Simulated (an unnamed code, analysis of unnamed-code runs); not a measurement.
# Mo_Na (+1) in a 56-atom cell of Na2MoO4 (Fd-3m)

One charge state (+1) of a antisite in Na2MoO4 (Fd-3m), run in a cell of 56 host atoms with 1 Na taken out and 1 Mo put in.

Main program and level: unnamed code; plane-wave PAW DFT, PBEsol; relaxation and single points of a defect supercell at fixed charge in a uniform background.

### Step 1. Set-up

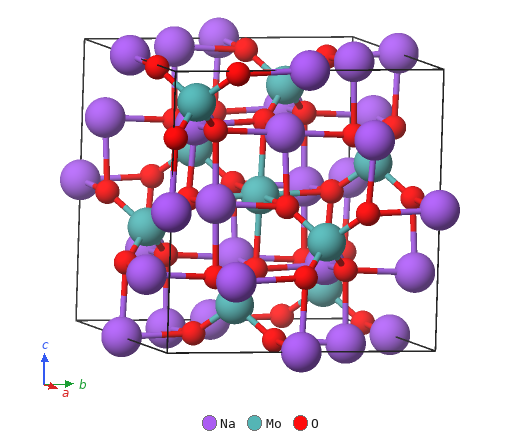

The cell as given, slightly off an axis (sodium purple, molybdenum teal, oxygen red). Some periodic images of atoms are drawn too.

The cell holds 56 atoms: 15 Na, 9 Mo and 32 O. Its edges and angles: a = 9.086 Å, b = 9.086 Å, c = 9.086 Å, α = 90.0°, β = 90.0°, γ = 90.0°. It derives from Na2MoO4 (space group Fd-3m). Nearest the centre at fractional (0.375, 0.625, 0.875): Mo14 at 0.00 Å, O54 at 2.39 Å, O44 at 2.39 Å, O25 at 2.39 Å, O34 at 2.39 Å, O50 at 2.39 Å, O30 at 2.39 Å, Na4 at 3.21 Å. The cell carries charge +1.

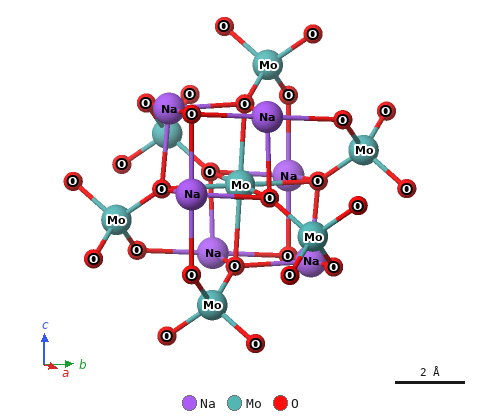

The atoms within 5 Å of the centre.

The host's dielectric constants go in as inputs: 2.94 for the electrons alone, 6.43 with the ions, from a response run on this crystal (DFPT, PBEsol) at that run's own cell.

The cell's shortest repeat is 9.1 Å.

The run is spin-polarised, with the moment locked to 2 μB.

### Step 2. Relaxing the atoms, PBEsol

Each atom starts 0.05 Å or so off its site in a random direction: a symmetric start keeps its symmetry, and would miss off-centre moves and Jahn–Teller distortions. Forces are taken at the zone centre alone. The cell holds 1 electron fewer than the neutral one, with a uniform background that keeps it neutral on the whole. The moment is locked at 2 μB to get this spin state; other moments, where tried, are runs of their own.

Input file qp1_M2.relax_smeared/input.yaml:

```yaml
crystal:
  lattice:
    - [9.08595436, 0.0, 0.0]
    - [0.0, 9.08595436, 0.0]
    - [0.0, 0.0, 9.08595436]
  atoms:
    - { symbol: Na, position: [0.125, 0.125, 0.125] }
    - { symbol: Na, position: [0.125, 0.625, 0.625] }
    - { symbol: Na, position: [0.625, 0.125, 0.625] }
    - { symbol: Na, position: [0.625, 0.625, 0.125] }
    - { symbol: Na, position: [0.125, 0.375, 0.375] }
    - { symbol: Na, position: [0.125, 0.875, 0.875] }
    - { symbol: Na, position: [0.625, 0.375, 0.875] }
    - { symbol: Na, position: [0.625, 0.875, 0.375] }
    - { symbol: Na, position: [0.375, 0.375, 0.125] }
    - { symbol: Na, position: [0.375, 0.875, 0.625] }
    - { symbol: Na, position: [0.875, 0.375, 0.625] }
    - { symbol: Na, position: [0.875, 0.875, 0.125] }
    - { symbol: Na, position: [0.375, 0.125, 0.375] }
    - { symbol: Na, position: [0.375, 0.625, 0.875] }
    - { symbol: Na, position: [0.875, 0.125, 0.875] }
    - { symbol: Na, position: [0.875, 0.625, 0.375] }
    - { symbol: Mo, position: [0.0, 0.0, 0.5] }
    - { symbol: Mo, position: [0.0, 0.5, 0.0] }
    - { symbol: Mo, position: [0.5, 0.0, 0.0] }
    - { symbol: Mo, position: [0.5, 0.5, 0.5] }
    - { symbol: Mo, position: [0.25, 0.25, 0.75] }
    - { symbol: Mo, position: [0.25, 0.75, 0.25] }
    - { symbol: Mo, position: [0.75, 0.25, 0.25] }
    - { symbol: Mo, position: [0.75, 0.75, 0.75] }
    - { symbol: O, position: [0.36275191, 0.36275191, 0.86275191] }
    - { symbol: O, position: [0.36275191, 0.86275191, 0.36275191] }
    - { symbol: O, position: [0.86275191, 0.36275191, 0.36275191] }
    - { symbol: O, position: [0.86275191, 0.86275191, 0.86275191] }
    - { symbol: O, position: [0.38724809, 0.11275191, 0.11275191] }
    - { symbol: O, position: [0.38724809, 0.61275191, 0.61275191] }
    - { symbol: O, position: [0.88724809, 0.11275191, 0.61275191] }
    - { symbol: O, position: [0.88724809, 0.61275191, 0.11275191] }
    - { symbol: O, position: [0.11275191, 0.11275191, 0.38724809] }
    - { symbol: O, position: [0.11275191, 0.61275191, 0.88724809] }
    - { symbol: O, position: [0.61275191, 0.11275191, 0.88724809] }
    - { symbol: O, position: [0.61275191, 0.61275191, 0.38724809] }
    - { symbol: O, position: [0.11275191, 0.38724809, 0.11275191] }
    - { symbol: O, position: [0.11275191, 0.88724809, 0.61275191] }
    - { symbol: O, position: [0.61275191, 0.38724809, 0.61275191] }
    - { symbol: O, position: [0.61275191, 0.88724809, 0.11275191] }
    - { symbol: O, position: [0.13724809, 0.13724809, 0.86275191] }
    - { symbol: O, position: [0.13724809, 0.63724809, 0.36275191] }
    - { symbol: O, position: [0.63724809, 0.13724809, 0.36275191] }
    - { symbol: O, position: [0.63724809, 0.63724809, 0.86275191] }
    - { symbol: O, position: [0.13724809, 0.36275191, 0.63724809] }
    - { symbol: O, position: [0.13724809, 0.86275191, 0.13724809] }
    - { symbol: O, position: [0.63724809, 0.36275191, 0.13724809] }
    - { symbol: O, position: [0.63724809, 0.86275191, 0.63724809] }
    - { symbol: O, position: [0.38724809, 0.38724809, 0.38724809] }
    - { symbol: O, position: [0.38724809, 0.88724809, 0.88724809] }
    - { symbol: O, position: [0.88724809, 0.38724809, 0.88724809] }
    - { symbol: O, position: [0.88724809, 0.88724809, 0.38724809] }
    - { symbol: O, position: [0.36275191, 0.13724809, 0.63724809] }
    - { symbol: O, position: [0.36275191, 0.63724809, 0.13724809] }
    - { symbol: O, position: [0.86275191, 0.13724809, 0.13724809] }
    - { symbol: O, position: [0.86275191, 0.63724809, 0.63724809] }
  supercell: [1, 1, 1]
  defects: [{ substitution: { at: 13, symbol: Mo } }]
total_charge: 1
basis:
  ecutwfc: 420
  xc_grid: 2
hamiltonian:
  xc: pbesol
  pseudopotentials: { kind: paw, paw: { folder: soft_1 }, xc_functional: pbe }
kpoints:
  mp_grid: { grid: [1, 1, 1] }
magnetization:
  spin_polarized: true
  initial_magnetization: 2
  spin_locking: { lock_magnetization: hard }
scf:
  occupations: { method: fermi_dirac, width: 0.01 }
  max_iter: 100
output:
  forces: true
  charged_corrections: { epsilon: 2.94, static_epsilon: 6.43 }
relax:
  f_tol: 0.01
  max_steps: 80
  random_displacement: { amplitude: 0.05, seed: 7538 }
checkpoint:
  write: "../qp1_M2.relax_smeared.run"
  compress: false
  write_wavefunctions: true
  write_every: 100000
```

Launch:

```bash
$ dft run input.yaml --threads 4 --pin off --max-ram 11304MiB --backend cpu --events-out ev --progress --plain --runs-dir out
```

Numbers of over 12 decimals in the logs are rounded to 6 here.

Log:

```text
[... repeated set-up lines and file paths are left out, and long positions are rounded to six places ...]
Engine: dft, aarch64-unknown-linux-gnu
Pseudopotentials: kind: paw
Pseudopotential: Na, paw, valence charge 9, recommended cutoff 420 eV (normal), soft_1/Na.paw
Pseudopotential: Mo, paw, valence charge 14, recommended cutoff 420 eV (normal), soft_1/Mo.paw
Pseudopotential: O, paw, valence charge 6, recommended cutoff 420 eV (normal), soft_1/O.paw
Functional definition: PBEsol
  exchange = pbesol_x
  correlation = pbesol_c
Crystal: 56 atoms, lattice volume = 750.087 Å³
Basis set: ecut = 420 eV, 14771 PW (Γ), exchange–correlation on 128×128×128 points (8 copies of the dense FFT grid, shifted against one another)
Bands: 283, of which v1, the nominal top of the filled ones, is band 226 counted from 1 (225 counted from 0)
Symmetry: 1 space group operations
k-points: 1
Non-local potential: Na, projectors of the file, l = 0: 3, l = 1: 2, l = 2: 1
Non-local potential: Mo, projectors of the file, l = 0: 3, l = 1: 2, l = 2: 2, l = 3: 1
Non-local potential: O, projectors of the file, l = 0: 2, l = 1: 2, l = 2: 1
PAW form: soft (Blöchl's): semilocal exchange-correlation on the pseudo side does not see the compensation charge
PAW frozen core: Na, regenerated for the run's functional, and the local potential with it (the file was generated under x = pbe(κ = 0.804, μ = 0.219515), c = pbe(β = 0.066725))
PAW frozen core: Mo, regenerated for the run's functional, and the local potential with it (the file was generated under x = pbe(κ = 0.804, μ = 0.219515), c = pbe(β = 0.066725))
PAW frozen core: O, regenerated for the run's functional, and the local potential with it (the file was generated under x = pbe(κ = 0.804, μ = 0.219515), c = pbe(β = 0.066725))
PAW one-centre angular grid: Na, 110 points (default); XC on 64 Gauss nodes
PAW one-centre angular grid: Mo, 590 points (default); XC on 64 Gauss nodes
PAW one-centre angular grid: O, 110 points (default); XC on 64 Gauss nodes
Initial density: superposition of atomic densities (chi_scale 0.1, normalization cell, long waves kept (reshape's long-wave potential 0.18 eV rms))
Starting moments: Σ|m| = 2 μB on 56 of 56 sites
Initial wavefunctions: pseudopotential atomic-orbital guess
Functional: x = pbesol(κ = 0.804, μ = 0.123457), c = pbesol(β = 0.046)
SCF iter   1: F=—  HF=-84162.708983 eV  |F-HF|=—  |Δ(HF+E_count)|=         —  Δρ=4.68e-2 (↑4.68e-2 ↓4.60e-2)  dr2=8.44e1  dr2_m=5.32e-1  M=2.000 μB ∫|m|=2.088 μB  β_m=0.30  ethr=3.10e-3  ⟨swp⟩=6.0  Hψ=1998  notcnv=0
preconditioner: auto → Resta (q_TF=auto, 2.507 Å⁻¹)  ε∞=4.7  [insulator: Δε(μ)=0.420 eV  Ē_g=11.413 eV  σ=0.010 eV  W_gap=1.00  n_scr=202 (ndim 8)  ℏωp=21.9 eV  f_vac=0.000  D(μ)=0.00/eV (n_scr^D=0)  ε∞_Penn≈4.7]
spin=Collinear: Resta preconditioning applied to the charge; magnetization (m = ρ↑ − ρ↓) channel mixes plain (no charge-response kernel on spin).
SCF iter   2: F=—  HF=-84173.779925 eV  |F-HF|=—  |Δ(HF+E_count)|=    1.11e1  Δρ=3.06e-2 (↑3.05e-2 ↓3.06e-2)  dr2=3.95e1  dr2_m=3.67e-1  M=2.000 μB ∫|m|=2.055 μB  β_m=0.58  ethr=3.10e-3  ⟨swp⟩=3.0  Hψ=1022  notcnv=0  defer=100
SCF iter   3: F=—  HF=-84197.357882 eV  |F-HF|=—  |Δ(HF+E_count)|=    2.36e1  Δρ=8.82e-3 (↑8.77e-3 ↓8.82e-3)  dr2=3.43e0  dr2_m=5.29e-2  M=2.000 μB ∫|m|=2.066 μB  β_m=0.73  ethr=3.10e-3  ⟨swp⟩=3.5  Hψ=1030  notcnv=0  defer=100
SCF iter   4: F=—  HF=-84196.830822 eV  |F-HF|=—  |Δ(HF+E_count)|=   5.27e-1  Δρ=2.86e-3 (↑2.86e-3 ↓2.63e-3)  dr2=2.85e-1  dr2_m=3.06e-3  M=2.000 μB ∫|m|=2.147 μB  β_m=0.79  ethr=7.60e-4  ⟨swp⟩=2.0  Hψ=860  notcnv=0  defer=102
SCF iter   5: F=—  HF=-84197.045990 eV  |F-HF|=—  |Δ(HF+E_count)|=         —  Δρ=1.27e-3 (↑1.27e-3 ↓1.24e-3)  dr2=4.57e-2  dr2_m=6.14e-4  M=2.000 μB ∫|m|=2.183 μB  β_m=0.79  ethr=6.31e-5  ⟨swp⟩=3.0  Hψ=1027  notcnv=0  defer=102
SCF iter   6: F=—  HF=-84197.053474 eV  |F-HF|=—  |Δ(HF+E_count)|=   7.48e-3  Δρ=5.02e-4 (↑5.02e-4 ↓4.91e-4)  dr2=7.71e-3  dr2_m=7.87e-5  M=2.000 μB ∫|m|=2.192 μB  β_m=0.90  ethr=1.01e-5  ⟨swp⟩=2.0  Hψ=773  notcnv=0  defer=102
SCF iter   7: F=—  HF=-84197.056341 eV  |F-HF|=—  |Δ(HF+E_count)|=   2.87e-3  Δρ=2.00e-4 (↑1.89e-4 ↓2.00e-4)  dr2=7.26e-4  dr2_m=1.54e-5  M=2.000 μB ∫|m|=2.198 μB  β_m=0.84  ethr=1.71e-6  ⟨swp⟩=2.0  Hψ=932  notcnv=0  defer=102
SCF iter   8: F=—  HF=-84197.056558 eV  |F-HF|=—  |Δ(HF+E_count)|=   2.17e-4  Δρ=6.92e-5 (↑5.75e-5 ↓6.92e-5)  dr2=6.53e-5  dr2_m=8.99e-6  M=2.000 μB ∫|m|=2.198 μB  β_m=0.92  ethr=1.61e-7  ⟨swp⟩=2.0  Hψ=872  notcnv=0  defer=102
SCF iter   9: F=—  HF=-84197.056622 eV  |F-HF|=—  |Δ(HF+E_count)|=   6.32e-5  Δρ=2.94e-5 (↑2.07e-5 ↓2.94e-5)  dr2=5.87e-6  dr2_m=2.98e-6  M=2.000 μB ∫|m|=2.198 μB  β_m=0.96  ethr=1.44e-8  ⟨swp⟩=2.0  Hψ=1002  notcnv=0  defer=102
SCF iter  10: F=—  HF=-84197.056628 eV  |F-HF|=—  |Δ(HF+E_count)|=   6.81e-6  Δρ=2.02e-5 (↑1.15e-5 ↓2.02e-5)  dr2=1.68e-6  dr2_m=1.26e-6  M=2.000 μB ∫|m|=2.198 μB  β_m=0.98  ethr=1.30e-9  ⟨swp⟩=2.5  Hψ=1003  notcnv=0  defer=102
SCF iter  11: F=—  HF=-84197.056631 eV  |F-HF|=—  |Δ(HF+E_count)|=   2.36e-6  Δρ=1.23e-5 (↑7.20e-6 ↓1.23e-5)  dr2=8.47e-7  dr2_m=4.06e-7  M=2.000 μB ∫|m|=2.198 μB  β_m=0.99  ethr=3.71e-10  ⟨swp⟩=3.0  Hψ=1355  notcnv=0  defer=102
SCF iter  12: F=-84197.056632 eV  HF=-84197.056632 eV  |F-HF|=3.12e-7  |Δ(HF+E_count)|=   1.14e-6  Δρ=5.77e-6 (↑4.27e-6 ↓5.77e-6)  dr2=5.35e-7  dr2_m=3.54e-8  M=2.000 μB ∫|m|=2.198 μB  ethr=1.87e-10  ⟨swp⟩=1.0  Hψ=1930  notcnv=0
SCF 1 converged in 12 iterations: F = -84197.056632 eV  dr2 = 5.35e-7
  greatest PAW one-centre occupation: 0.999 electrons in one spin orbital (limit 2), on the Na atom at site 3 (counted from 0), in its partial waves of l = 0
relax step   1: F+E_penalty+E_count = -84197.05663162 eV  Δ(F+E_penalty+E_count) = +0.000e0 eV  max|allowed force component| = 6.600e0 eV/Å  Δτ_max = 0.0000 Å  (12 SCF iters, dr2 threshold 2.50e-6 eV, accepted)
[... the SCF cycles and remarks between the steps are left out from here to the last step ...]
relax step   2: F+E_penalty+E_count = -84200.26066511 eV  Δ(F+E_penalty+E_count) = -3.204e0 eV  max|allowed force component| = 1.732e0 eV/Å  Δτ_max = 0.1949 Å  (7 SCF iters, dr2 threshold 1.00e-4 eV, accepted)
relax step   3: F+E_penalty+E_count = -84200.92982625 eV  Δ(F+E_penalty+E_count) = -6.692e-1 eV  max|allowed force component| = 2.624e-1 eV/Å  Δτ_max = 0.1960 Å  (7 SCF iters, dr2 threshold 1.00e-4 eV, accepted)
relax step   4: F+E_penalty+E_count = -84200.98587847 eV  Δ(F+E_penalty+E_count) = -5.605e-2 eV  max|allowed force component| = 9.013e-2 eV/Å  Δτ_max = 0.0668 Å  (8 SCF iters, dr2 threshold 4.30e-6 eV, accepted)
relax step   5: F+E_penalty+E_count = -84200.98995345 eV  Δ(F+E_penalty+E_count) = -4.075e-3 eV  max|allowed force component| = 1.534e-2 eV/Å  Δτ_max = 0.0142 Å  (8 SCF iters, dr2 threshold 5.08e-7 eV, accepted)
SCF iter   1: F=—  HF=-84200.988253 eV  |F-HF|=—  |Δ(HF+E_count)|=         —  Δρ=1.33e-4 (↑1.06e-4 ↓1.33e-4)  dr2=2.00e-4  dr2_m=1.33e-5  M=2.000 μB ∫|m|=2.247 μB  β_m=0.65  ethr=5.74e-7  ⟨swp⟩=4.0  Hψ=1182  notcnv=0  defer=94
SCF iter   2: F=—  HF=-84200.990061 eV  |F-HF|=—  |Δ(HF+E_count)|=   1.81e-3  Δρ=6.48e-5 (↑4.60e-5 ↓6.48e-5)  dr2=4.34e-5  dr2_m=4.93e-6  M=2.000 μB ∫|m|=2.247 μB  β_m=0.65  ethr=4.42e-8  ⟨swp⟩=2.0  Hψ=1008  notcnv=0  defer=94
SCF iter   3: F=—  HF=-84200.990056 eV  |F-HF|=—  |Δ(HF+E_count)|=   5.00e-6  Δρ=2.42e-5 (↑9.10e-6 ↓2.42e-5)  dr2=3.69e-6  dr2_m=1.15e-6  M=2.000 μB ∫|m|=2.247 μB  β_m=0.71  ethr=9.59e-9  ⟨swp⟩=2.0  Hψ=1002  notcnv=0  defer=94
SCF iter   4: F=—  HF=-84200.990058 eV  |F-HF|=—  |Δ(HF+E_count)|=   1.40e-6  Δρ=1.24e-5 (↑5.14e-6 ↓1.24e-5)  dr2=8.49e-7  dr2_m=3.30e-7  M=2.000 μB ∫|m|=2.247 μB  β_m=0.85  ethr=8.17e-10  ⟨swp⟩=2.0  Hψ=1002  notcnv=0  defer=94
SCF iter   5: F=—  HF=-84200.990059 eV  |F-HF|=—  |Δ(HF+E_count)|=   6.88e-7  Δρ=3.48e-6 (↑1.37e-6 ↓3.48e-6)  dr2=7.04e-8  dr2_m=2.27e-8  M=2.000 μB ∫|m|=2.247 μB  β_m=0.93  ethr=1.88e-10  ⟨swp⟩=2.5  Hψ=1181  notcnv=0  defer=94
SCF iter   6: F=-84200.990059 eV  HF=-84200.990059 eV  |F-HF|=6.13e-8  |Δ(HF+E_count)|=   7.84e-8  Δρ=1.56e-6 (↑1.26e-6 ↓1.56e-6)  dr2=7.51e-8  dr2_m=1.74e-9  M=2.000 μB ∫|m|=2.247 μB  ethr=1.56e-11  ⟨swp⟩=2.0  Hψ=1759  notcnv=0
SCF 6 converged in 6 iterations: F = -84200.990059 eV  dr2 = 7.51e-8
relax step   6: F+E_penalty+E_count = -84200.99005856 eV  Δ(F+E_penalty+E_count) = -1.051e-4 eV  max|allowed force component| = 3.624e-3 eV/Å  Δτ_max = 0.0030 Å  (6 SCF iters, accepted)
NSCF: frozen V_eff on 1 k-points
the band table was solved once a step of the walk had ended and its energy, with any forces and stress, was formed, with the checks that follow a solve (2034 applications of the Hamiltonian). They found nothing against the state; [...]
SCF converged after 6 iterations
Stability checked in part: among states of this total moment the steps that led to this state did not find it unstable. No probe was made; neither looks for a lower state of another moment (fixed_total_moment; see scf.lower_state_search)
Magnetization: 2.0000 μB (227.0000 up, 225.0000 down)
Absolute magnetization: 2.2616 μB (∫|ρ↑−ρ↓|, with the PAW one-centre terms)
Spin contamination: 0.0376 ħ² per cell (⟨S²⟩ above its minimum at these occupations)
Per-site moments (μB) at R_I (Å): [(0.000236599, 0.979933), (-9.401198475910275e-5, 0.968567), (0.000236506, 0.979929), [... 53 left out ...]
Free energy (F): -84200.990059 eV
Harris-Foulkes:  -84200.990059 eV  (|F-HF|=6.13e-8)
Internal energy: -84200.990051 eV  (E = F + TS)
E sigma→0 (E₀):  -84200.990055 eV
Entropy (-TS):   -0.000008 eV (-0.000 meV/atom)
Fermi energy:    8.177464 (↑ 8.111202, ↓ 8.177464) eV
--- Per-component energies (eV) ---
  E_band       = -5510.971819
  E_kinetic    = 10838.032605
  E_local      = -44053.176546  (includes V_loc(G=0)·N_el)
  E_nonlocal   = 7193.116555
  E_hartree    = 15164.606937
  E_xc         = -4362.756378
  E_vxc        = -5550.256220  (∫ρ·V_xc dr)
  E_paw        = -37640.938040  (= ΣΔE_a)
  E_vpaw       = -4267.929000  (= ΣTr[D̂ρ^β])
  E_aug_tail   = 0.025489  (compensation charges beyond the density's cutoff)
  E_ewald      = -31343.733994
  E_core_change = 3.833320  (= ΣΔE_core)
  E_smearing   = -0.000008  (= −TS)
  E_closure    = -0.000000  (closes the sum)
  E_deformation_potential = 14.187169  (in the stress; not in F)
  Σ components = -84200.990059   (vs F -84200.990059, Δ=0.00e0)
--- Forces (eV/Å), atoms counted from 1 ---
  atom   1  Na     0.00016970     0.00004134    -0.00050260
  atom   2  Na    -0.00040108    -0.00011328     0.00054597
  [... 1 atom left out ...]
  atom   4  Na     0.00017220     0.00030761     0.00049532
  [... 2 atoms left out ...]
  atom   7  Na    -0.00028469     0.00053713    -0.00107072
  [... 1 atom left out ...]
  atom   9  Na    -0.00023497    -0.00002299    -0.00021138
  [... 4 atoms left out ...]
  atom  14  Mo    -0.00179080    -0.00073401     0.00094506
  [... 10 atoms left out ...]
  atom  25  O      0.00049381    -0.00032076    -0.00025095
  [... 4 atoms left out ...]
  atom  30  O     -0.00062980    -0.00046160     0.00086866
  [... 3 atoms left out ...]
  atom  34  O      0.00130481     0.00177642    -0.00193034
  [... 9 atoms left out ...]
  atom  44  O      0.00003437    -0.00142710     0.00131854
  [... 5 atoms left out ...]
  atom  50  O      0.00028108     0.00054546     0.00108103
  [... 3 atoms left out ...]
  atom  54  O      0.00001562     0.00068673    -0.00132523
  [... 2 atoms left out ...]
  max |Σ_I F_I| component: 5.80e-5 eV/Å
--- Charged-cell corrections in eV (Makov–Payne, q = +1.000 e, ε = 6.430) ---
  F (periodic)     = -84200.990059  (uncorrected; the corrections below are reported, never added to it)
  E_corr1          = +0.349659  (monopole, q²α_M/2εL)
  F Makov-Payne    = -84200.640399  (F + E_corr1; no measured alignment; for a localised charge, not one spread in a band: unchecked)
  no potential alignment in this run, which stands beside a crystal: run the host's input off dft write-host-input, and read the two finished runs by dft place-levels (neither reads a slab, a wire or a sheet, whose cell leaves a vacuum)
--- Band table (eV) ---
  k-point 0 ↑: bands = ["-55.7318", "-55.7315", "-55.7301", "-55.7297", [... 275 left out ...] "14.2983", "14.2992", "14.3676", "14.3679"]
  k-point 0 ↓: bands = ["-55.7069", "-55.7066", "-55.7057", "-55.7053", [... 275 left out ...] "14.3256", "14.3261", "14.3847", "14.3849"]
--- Relaxed structure (6 steps of the walk, 6 accepted, 0 SCFs on fresh bases) ---
  F+E_penalty+E_count = -84200.99005856 eV   max|allowed force component| = 3.624e-3 eV/Å
  atoms:
    - { symbol: Na, position: [0.122806, 0.124892, 0.127144] }
    - { symbol: Na, position: [0.123095, 0.628112, 0.622581] }
    [... 1 atom left out ...]
    - { symbol: Na, position: [0.627331, 0.621666, 0.126827] }
    [... 2 atoms left out ...]
    - { symbol: Na, position: [0.627372, 0.372722, 0.877989] }
    [... 1 atom left out ...]
    - { symbol: Na, position: [0.378409, 0.372761, 0.126929] }
    [... 4 atoms left out ...]
    - { symbol: Mo, position: [0.375208, 0.624912, 0.874725] }
    [... 10 atoms left out ...]
    - { symbol: O, position: [0.359322, 0.394969, 0.858889] }
    [... 4 atoms left out ...]
    - { symbol: O, position: [0.391179, 0.609010, 0.644748] }
    [... 3 atoms left out ...]
    - { symbol: O, position: [0.145238, 0.608973, 0.890722] }
    [... 9 atoms left out ...]
    - { symbol: O, position: [0.605156, 0.640836, 0.858754] }
    [... 5 atoms left out ...]
    - { symbol: O, position: [0.391035, 0.854849, 0.890577] }
    [... 3 atoms left out ...]
    - { symbol: O, position: [0.359251, 0.640814, 0.104718] }
    [... 2 atoms left out ...]
```

Wall time 74 s (4 threads of Arm Neoverse V1, shared host); peak memory 1.5 GiB; 4.8 min of CPU time.

(Continued in part 2 of 2.)

[Logs are printed without paths, hosts, clocks, repeated set-up lines and the standing remarks that a program may print on its own settings, such as how far it seeks lower states.]

[Hosts, paths, dates, database ids (printed as entryN), source tags and the programs' standing remarks are cut or masked in the printed files.]

[A defect's name tells the site on which it was built; relaxed atoms can leave that site.]

[For some hosts the program warned that the k-mesh of the response run may be too coarse for force constants and the static dielectric constant; such warnings are not shown here.]
